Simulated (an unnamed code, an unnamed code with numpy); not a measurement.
# PbSe: band edges, effective masses and transport

Wanted: the gap, valleys, effective masses and constant-relaxation-time transport of PbSe.

Main program and level: unnamed code; DFT r2SCAN, scalar-relativistic, plane waves, PAW; PAW set soft_1.

The experiments to compare with:

For PbSe, cubic rock salt (undoped, melt-grown polycrystalline PbSe, 300 K), “Multiple valence bands convergence and strong phonon scattering lead to high thermoelectric performance in p-type PbSe” (2022, pmc:9296461) gives, by infrared diffuse reflectance: band gap (optical gap from Kubelka-Munk analysis) about 0.24 eV [optical gap from Kubelka-Munk diffuse reflectance of a polycrystalline sample …].

This is a report of a sequence of runs, with most program output left out.

## 1. The structure

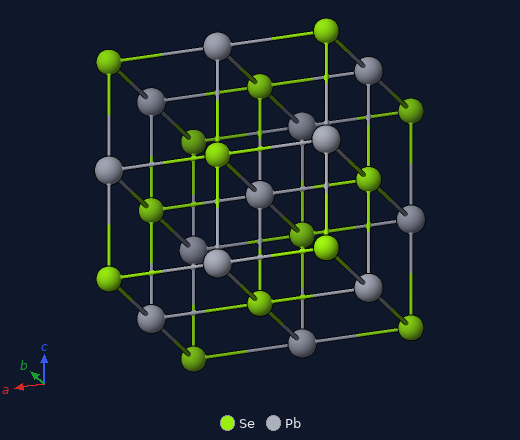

Start, viewed from a free direction; selenium green, lead light grey. This picture shows the conventional cell, with its axes. Some periodic images of atoms are drawn too.

## 2. A first look on a coarse mesh

A cheap first run: it tells metal from semiconductor and sets the mesh and the occupations of what follows.

File input.yaml:

```yaml
crystal:
  lattice:
    - [0.0, 3.062, 3.062]
    - [3.062, 0.0, 3.062]
    - [3.062, 3.062, 0.0]
  atoms:
    - { symbol: Se, position: [0.0, 0.0, 0.0] }
    - { symbol: Pb, position: [0.5, 0.5, 0.5] }
kpoints:
  mp_grid: { grid: [6, 6, 6] }
hamiltonian:
  xc: r2scan
  pseudopotentials: { kind: paw, paw: { folder: soft_1 } }
scf:
  occupations: { method: gaussian, width: 0.1 }
output:
  forces: true
  stress: true
  eigenvalues: true
```

On the command line:

```
dft run input.yaml --threads 4 --pin off --max-ram 9216MiB --backend cpu --events-out ev --progress --plain --runs-dir out
```

Run time: 3.2 s. Hardware: 4 threads of Intel Xeon at 2.50GHz (Skylake/Cascade Lake), shared host; peak memory 0.49 GiB; 8.6 s of CPU time.

This step gave:

```
free energy                         : -17402.3998 eV
pressure                            : 1.395 GPa
energy per atom                     : -8701.1999 eV
volume per atom                     : 28.71 Å³/atom
VBM k                               : 0, 0, -0.5
CBM k                               : 0, 0, -0.5
gap on the ground-state mesh        : 0.5862 eV
direct gap on the ground-state mesh : 0.5862 eV
```

The cell starts compressed (1.4 GPa), and the mesh shows a gap of 0.59 eV.

## 3. Relaxation

Gaps and masses hang on the geometry, which is therefore relaxed at this level first.

input.yaml, the sections that differ from step 2:

```yaml
kpoints:
  mp_grid: { grid: [8, 8, 8] }
scf:
  occupations: { method: gaussian, width: 0.02 }
relax:
  adjacent_minimum: "off"
  f_tol: 0.005
  max_steps: 80
  cell: { stress_tol: 0.05 }
# crystal, hamiltonian, output: as in step 2
```

It took 16 s on 4 threads; peak memory 0.54 GiB.

The steps of the relaxation:

```csv
step,energy less that of the first step (eV),largest force component (eV/Å),pressure (GPa),volume (Å³)
1,0.0000,0.0000,1.42,57.42
2,-0.0046,0.0000,-0.70,59.76
3,-0.0065,0.0000,-0.03,58.97
4*,-0.0066,0.0000,-0.03,58.97
```

Relaxation steps marked * repeat the geometry before them on a plane-wave basis chosen anew for their cell, so energy and pressure can jump there.

The run keeps the 48 symmetry operations that it works with, so distortions that break them were not tested.

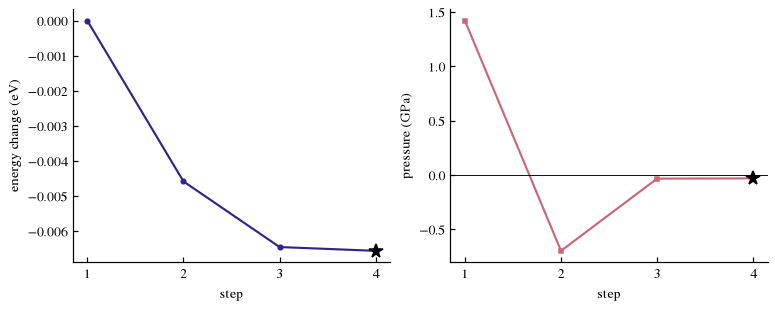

Energy and pressure along the relaxation. Stars mark steps on a basis chosen anew.

```csv
"conventional cell, symmetrised",before,after,change
a (Å),6.124,6.179,+0.9 %
b (Å),6.124,6.179,+0.9 %
c (Å),6.124,6.179,+0.9 %
volume (Å³/atom),28.71,29.48,+2.7 %
```

Final coordinates:

```xyz
2
Lattice="0.0000 3.0893 3.0893 3.0893 0.0000 3.0893 3.0893 3.0893 0.0000" Properties=species:S:1:pos:R:3 pbc="T T T"
Se    0.0000    0.0000    0.0000
Pb    3.0893    3.0893    3.0893
```

Numbers from this step:

```yaml
free_energy: -17402.4044 eV
pressure: -0.03037 GPa
energy_per_atom: -8701.2022 eV
volume_per_atom: 29.48 Å³/atom
gap_on_the_ground_state_mesh: 0.6742 eV
direct_gap_on_the_ground_state_mesh: 0.6742 eV
```

The relaxation ends with a pressure of -0.03 GPa.

## 4. Tight relaxation

The runs that follow take small differences, which need a base closer to rest than an ordinary relaxation gives.

input.yaml, the sections that differ from step 3:

```yaml
crystal:
  lattice:
    - [0.0, 3.0893100056, 3.0893100056]
    - [3.0893100056, 0.0, 3.0893100056]
    - [3.0893100056, 3.0893100056, 0.0]
  atoms:
    - { symbol: Se, position: [0.0, 0.0, 0.0] }
    - { symbol: Pb, position: [0.5, 0.5, 0.5] }
scf:
  occupations: { method: fixed }
relax:
  adjacent_minimum: "off"
  f_tol: 0.001
  max_steps: 60
  cell: { stress_tol: 0.01 }
# kpoints, hamiltonian, output: as in step 3
```

Elapsed: 14 s, on 4 threads; peak memory 0.55 GiB.

Little changed from the start: no atom moved by 0.005 Å and no cell edge by 0.1 %.

This step gave:

| Item | Value |
| --- | --- |
| pressure | -1.27e-5 GPa |
| volume per atom | 29.47 Å³/atom |
| gap on the ground-state mesh | 0.6723 eV |
| direct gap on the ground-state mesh | 0.6723 eV |

## 5. Bands over the whole zone

Transport needs the bands over the whole zone. They are solved at fixed density on 16×16×16 points, with empty bands.

File input.yaml:

```yaml
crystal:
  lattice:
    - [0.0, 3.0887023307, 3.0887023307]
    - [3.0887023307, 0.0, 3.0887023307]
    - [3.0887023307, 3.0887023307, 0.0]
  atoms:
    - { symbol: Se, position: [0.0, 0.0, 0.0] }
    - { symbol: Pb, position: [0.5, 0.5, 0.5] }
kpoints:
  mp_grid: { grid: [8, 8, 8] }
  band_path:
    path:
      - [[0.0, 0.0, 0.0], [0.5, 0.0, 0.5], [0.625, 0.25, 0.625]]
      - [[0.375, 0.375, 0.75], [0.0, 0.0, 0.0], [0.5, 0.5, 0.5], [0.5, 0.25, 0.75], [0.5, 0.0, 0.5]]
    npoints: 8
hamiltonian:
  xc: r2scan
  pseudopotentials: { kind: paw, paw: { folder: soft_1 } }
scf:
  occupations: { method: gaussian, width: 0.01 }
  n_extra_bands: 8
output:
  eigenvalues: true
  boltztrap: { nscf_kmesh: [16, 16, 16] }
checkpoint:
  read: start.run
  write: ck
  compress: false
  write_wavefunctions: false
  write_every: 100000
```

It took 9.6 s on 4 threads; peak memory 0.51 GiB.

Electronic bands along the path, in eV, zero at the Fermi level of the run; v1 is the highest filled band, c1 the lowest empty one:

```csv
point,v3,v2,v1,c1,c2,c3,c4
Γ,-2.21,-2.21,-2.21,4.67,4.67,4.67,6.70
X,-5.23,-3.53,-3.53,3.82,5.57,5.57,6.04
U,-4.83,-3.03,-2.67,3.37,3.95,5.43,5.94
jump to K,-4.83,-3.03,-2.67,3.37,3.95,5.43,5.94
Γ,-2.21,-2.21,-2.21,4.67,4.67,4.67,6.70
L,-1.82,-1.82,-0.34,0.34,1.66,1.66,8.73
W,-4.49,-4.49,-1.14,1.88,4.97,4.97,7.82
X,-5.23,-3.53,-3.53,3.82,5.57,5.57,6.04
```

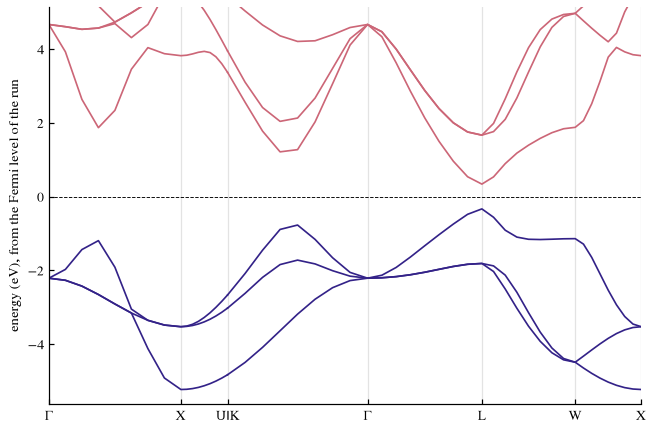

Electronic bands along the path; lines of filled and empty bands in two colours.

The path shows a direct gap of 0.67 eV (valence top at L, conduction bottom at L).

## 6. Effective masses

Central differences along 13 directions give the curvature at each extremum. Two step lengths are used, which the caption names.

input.yaml, the sections that differ from step 5:

```yaml
kpoints:
  mp_grid: { grid: [8, 8, 8] }
output:
  eigenvalues: true
  eigenstates:
    kpoints:
      - [0.0, 0.0, -0.5]
      - [0.0, 0.003932658, -0.496067342]
      - [0.003932658, 0.0, -0.496067342]
      - [0.003932658, 0.003932658, -0.5]
      - [0.002780809, 0.002780809, -0.494438382]
      - [-0.002780809, 0.002780809, -0.5]
      - [0.002780809, 0.005561618, -0.497219191]
      - [-0.002780809, 0.0, -0.497219191]
      [... 98 more points cut here ...]
# crystal, hamiltonian, scf, checkpoint: as in step 5
```

It took 7.1 s on 4 threads; peak memory 0.49 GiB; 24 s of CPU time.

This step gave:

- gap: 0.6723 eV
- least direct gap at the extrema: 0.6723 eV

Principal masses from central differences at 0.008 and 0.03 1/Å; none where several bands meet, where no mass tensor could be fitted or where the gap at the point is too small for a parabola. Band extrema:

```csv
band,point,k1,k2,k3,valleys in the zone,degeneracy,E - E_VBM (eV),direct gap there (eV),m1 (m_e),m2 (m_e),m3 (m_e),DOS mass of one valley (m_e),conductivity mass (m_e),non-parabolicity (1/eV)
conduction,L,0,0,-0.5,4,1,0.6723,0.6723,0.135,0.135,0.192,0.152,0.15,-
valence,L,0,0,-0.5,4,1,0,0.6723,0.111,0.111,0.248,0.145,0.136,1.2
```

Cartesian directions of the cell. Directional masses, by row:

```csv
band,point,branch from the edge,offset from the edge (eV),m along 100 (m_e),m along 010 (m_e),m along 001 (m_e),m along 110 (m_e),m along 101 (m_e),m along 011 (m_e),m along 111 (m_e)
conduction,L,1,0,0.15,0.15,0.15,0.169,0.135,0.135,0.14
valence,L,1,0,0.136,0.136,0.136,0.175,0.111,0.111,0.118
```

Band alignment, in eV, zero at the valence-band maximum:

```csv
,energy (eV)
conduction L,0.67
valence L,0.00
```

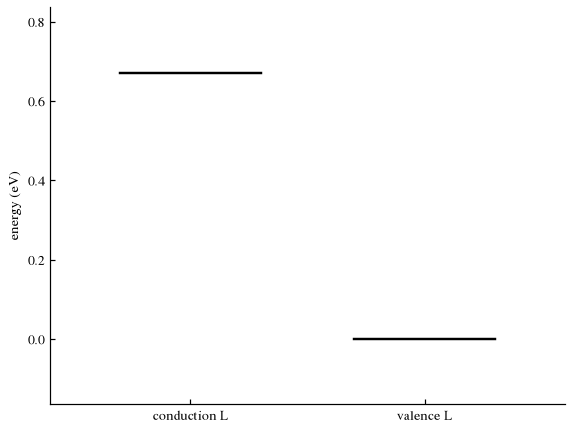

Band alignment.

The refined gap is 0.672 eV, within a few meV of the value on the ground-state mesh. Spin–orbit coupling is left out, and with these heavy atoms it can move the edges and change the masses.

## 7. Boltzmann transport at constant relaxation time

Boltzmann transport with one relaxation time: doping only moves the chemical potential, and τ drops out of the Seebeck and Hall coefficients.

This step: DFT r2SCAN, scalar-relativistic, plane waves, PAW; PAW set soft_1 (unnamed code with numpy post-processing).

Numbers from this step:

```
hole density-of-states mass at 300 K     : 0.392 m_e, all valleys
electron density-of-states mass at 300 K : 0.396 m_e, all valleys; rough where light
gap used                                 : 0.6723 eV
```

Rigid bands, constant relaxation time; rows that the mesh does not resolve are left out; x, y and z agree. Transport, by row, the first 40 of 46 rows:

```csv
T (K),"doping (cm^-3, + holes)",mu - E_VBM (eV),S x (uV/K),sigma/tau x (1/(Ω m s)),kappa_e/tau x (W/(m K s)),S² sigma/tau x (W/(m K² s)),"R_H, B along z (cm³/C)",Lorenz number (1e-8 V²/K²),conductivity mass (m_e),minority/majority carriers,mean S with tau ~ 1/DOS (uV/K)
300,-1.00e21,1.189,-27,8.94e19,6.56e14,6.50e10,-0.00398,2.45,0.315,6.60e-23,-4.3
300,-3.00e20,0.9657,-42.3,3.25e19,2.36e14,5.82e10,-0.0171,2.41,0.26,1.20e-18,-12.7
300,-1.00e20,0.8354,-66.8,1.28e19,9.01e13,5.73e10,-0.0575,2.34,0.219,5.70e-16,-27.8
300,-1.00e19,0.6971,-188.7,1.60e18,9.47e12,5.71e10,-0.609,1.97,0.176,1.20e-12,-130.4
300,-3.00e18,0.6573,-282.7,4.96e17,2.81e12,3.96e10,-2.04,1.89,0.171,1.90e-11,-222
300,-1.00e18,0.6263,-374.4,1.67e17,9.31e11,2.34e10,-6.13,1.86,0.169,1.90e-10,-313
300,-1.00e17,0.5656,-571.4,1.67e16,9.29e10,5.46e9,-61.3,1.85,0.168,1.90e-8,-509.8
300,1.00e17,0.1064,570.5,1.77e16,9.94e10,5.76e9,59.1,1.87,0.159,1.90e-8,515.1
300,1.00e18,0.0456,373.5,1.76e17,9.96e11,2.46e10,5.9,1.88,0.16,1.90e-10,318.5
300,3.00e18,0.0146,282.1,5.24e17,3.00e12,4.17e10,1.96,1.91,0.161,1.90e-11,227.8
300,1.00e19,-0.0253,188.6,1.69e18,1.01e13,6.02e10,0.585,1.99,0.166,1.20e-12,135.1
300,1.00e20,-0.1602,68.3,1.32e19,9.36e13,6.15e10,0.0542,2.37,0.214,6.50e-16,16.9
300,3.00e20,-0.2743,52.3,3.16e19,2.48e14,8.65e10,0.0152,2.62,0.268,2.60e-18,-2.2
300,1.00e21,-0.4126,59.2,8.98e19,6.58e14,3.15e11,0.00353,2.44,0.314,3.70e-21,0.1
600,-1.00e21,1.178,-54.5,8.86e19,1.31e15,2.63e11,-0.00389,2.46,0.318,2.70e-12,-10.1
600,-3.00e20,0.9518,-83.6,3.19e19,4.52e14,2.23e11,-0.017,2.37,0.265,7.20e-10,-29.7
600,-1.00e20,0.8146,-128.6,1.22e19,1.64e14,2.02e11,-0.0566,2.24,0.231,3.10e-8,-64.5
600,-3.00e19,0.7126,-202.8,4.05e18,5.07e13,1.66e11,-0.198,2.09,0.209,7.30e-7,-132.3
600,-1.00e19,0.6422,-286.5,1.40e18,1.70e13,1.15e11,-0.601,2.02,0.201,8.60e-6,-214
600,-3.00e18,0.5748,-385.9,4.28e17,5.17e12,6.38e10,-2.01,2.01,0.197,1.10e-4,-312.7
600,-1.00e18,0.5166,-477.9,1.44e17,1.91e12,3.28e10,-6.02,2.22,0.196,9.70e-4,-404.5
600,-1.00e17,0.4013,-547.2,1.70e16,2.01e12,5.09e9,-43.2,19.7,-,0.083,-484
600,1.00e17,0.2726,560.9,1.74e16,1.99e12,5.47e9,41.8,19.1,-,0.083,492.8
600,1.00e18,0.1574,486.1,1.47e17,2.17e12,3.48e10,5.78,2.45,0.191,9.70e-4,405
600,3.00e18,0.0992,394.3,4.39e17,5.95e12,6.82e10,1.93,2.26,0.193,1.10e-4,312.7
600,1.00e19,0.0323,295.5,1.44e18,1.97e13,1.25e11,0.576,2.28,0.196,8.70e-6,212.7
600,3.00e19,-0.0368,213.5,4.11e18,5.89e13,1.88e11,0.188,2.39,0.206,7.60e-7,127.7
600,1.00e20,-0.1326,145.4,1.22e19,1.93e14,2.57e11,0.0531,2.64,0.232,3.60e-8,52
600,3.00e20,-0.2469,116,3.08e19,5.26e14,4.14e11,0.0151,2.85,0.275,1.30e-9,9.2
600,1.00e21,-0.3926,97,8.70e19,1.24e15,8.19e11,0.00342,2.37,0.324,2.30e-11,4
900,-1.00e21,1.161,-82.7,8.72e19,1.94e15,5.96e11,-0.00374,2.48,0.323,1.60e-8,-18.1
900,-3.00e20,0.9281,-123.3,3.08e19,6.56e14,4.69e11,-0.0165,2.36,0.274,1.10e-6,-50.7
900,-1.00e20,0.7794,-181.8,1.15e19,2.33e14,3.80e11,-0.055,2.25,0.245,2.20e-5,-102.5
900,-3.00e19,0.6571,-266.3,3.68e18,7.34e13,2.61e11,-0.191,2.21,0.23,3.60e-4,-183.9
900,-1.00e19,0.5628,-350.4,1.27e18,3.02e13,1.55e11,-0.575,2.65,0.223,0.0036,-267.8
900,-3.00e18,0.4689,-409,4.11e17,2.70e13,6.87e10,-1.68,7.31,-,0.039,-334.3
900,-1.00e18,0.3997,-309.1,2.01e17,4.36e13,1.92e10,-2.44,24.1,-,0.23,-270.5
900,-1.00e17,0.3484,-36.6,1.55e17,5.46e13,2.08e8,-0.681,39.1,-,0.85,-59.8
900,1.00e17,0.3359,47.4,1.55e17,5.48e13,3.48e8,0.0557,39.4,-,0.85,7.7
900,1.00e18,0.2846,329,1.96e17,4.52e13,2.12e10,2.06,25.6,-,0.23,239.6
```

Mean of the diagonal. The Seebeck coefficient by p-type doping:

```csv
p-type doping (cm^-3),300 K (μV/K),600 K (μV/K),900 K (μV/K)
1.0e17,570,561,47.4
1.0e18,374,486,329
3.0e18,282,394,440
1.0e19,189,296,385
3.0e19,-,214,303
1.0e20,68.3,145,224
3.0e20,52.3,116,174
1.0e21,59.2,97,131
```

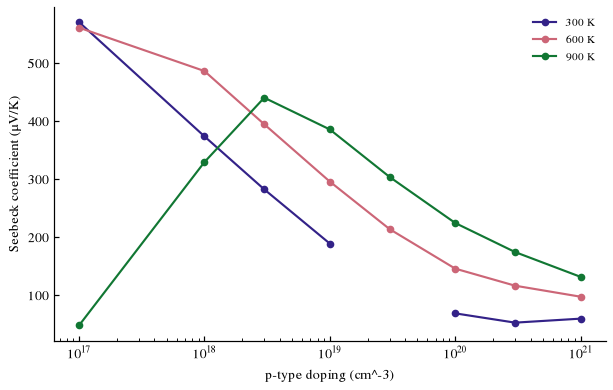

Seebeck coefficient, plotted against p-type doping.

The density of states has structure finer than the step of the table below, so its rows give means over 0.2 eV, whole bins alone (the curve runs from -1.5 to 2.16 eV). Peaks (eV: height): -0.84: 3.51.

Table of density of states by energy, zero at the valence-band maximum; means over each step:

```csv
energy (eV),density of states (states/eV/cell)
-1.4,1.23
-1.2,1.01
-1.0,1.42
-0.8,2.03
-0.6,0.908
-0.4,0.468
-0.2,0.0923
0.0,0.0114
0.2,0
0.4,0
0.6,0.00165
0.8,0.0501
1.0,0.138
1.2,0.271
1.4,0.511
1.6,0.822
1.8,1.04
2.0,1.25
```

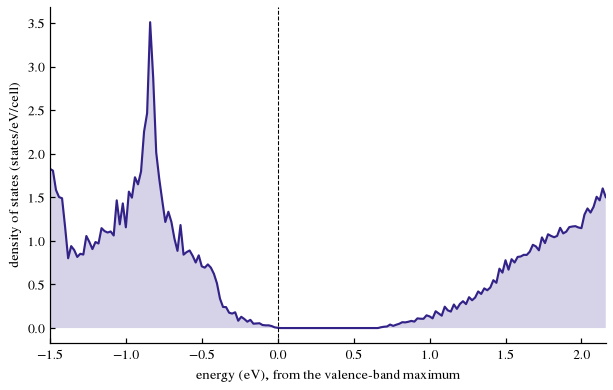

Density of states, plotted against energy.

The hot, lightly doped rows show conduction by both carriers. Its onset is set by the gap, which a semilocal level does not get right.

Settings: bands on 16×16×16 points, 940 star functions (5 a point), sums on 99×99×99; no shift of the gap.

The thermal density-of-states mass of electrons, 0.40 mₑ, agrees with 0.38 mₑ from the curvature and the valley count.

## 8. What came out

```
gap                                                      : 0.672 eV, direct
valence-band maximum                                     : L
conduction-band minimum                                  : L
electron masses (mₑ)                                     : 0.135, 0.135, 0.192
electron valleys                                         : 4
hole masses (mₑ)                                         : 0.111, 0.111, 0.248
hole valleys                                             : 4
Seebeck coefficient at 300 K, n-type 1e19 cm⁻³ (x, y, z) : -189, -189, -189 µV/K
Seebeck coefficient at 300 K, p-type 1e19 cm⁻³ (x, y, z) : 189, 189, 189 µV/K
```

PbSe has a direct gap of 0.67 eV at this level, from L to L, with conductivity masses of 0.15 mₑ (from the curvature) for electrons and 0.14 mₑ for holes. At 1e20 cm⁻³ and 300 K the power factor over τ is about equal for electrons and holes. At low doping and high temperature, carriers excited across this gap cut the Seebeck coefficient and raise the Lorenz number. Between 1e17 and 1e18 cm⁻³ the Seebeck coefficient of holes falls by 197 µV/K, the (k/e) ln 10 = 198 µV/K a decade of a non-degenerate gas. The Lorenz number goes from 1.87 there (1.86 for one parabolic band at constant τ) to 2.44 at 1e21 cm⁻³, near the degenerate limit of 2.44, in 1e-8 V²/K². Semilocal functionals usually give gaps that are too small, and light masses that are too light along with them. Spin–orbit coupling is left out, which can shift and split bands of the heavier elements. The PAW files were made for PBE, whichever functional acts on the valence electrons.

Comparison with the measured values:

| quantity | measured | r2SCAN |
| --- | --- | --- |
| band gap (least gap) (eV) | 0.24 | 0.67 (+0.43 eV) |

Measured values from pmc:9296461 (2022).

**Verdict.** The band gap is off by +0.43 eV. An optical gap can lie under the band gap by the exciton's binding. Spin-orbit coupling, left out here, can change the gap with such heavy elements. Zero-point and thermal motion shift the measured gap.

[Launcher and loader lines and one remark on files are left out of these logs.]

[Logs are printed without paths, hosts, clocks, repeated set-up lines and the standing remarks that a program may print on its own settings, such as how far it seeks lower states.]

[Hosts, paths, dates, database ids (printed as entryN), source tags and the programs' standing remarks are cut or masked in the printed files.]
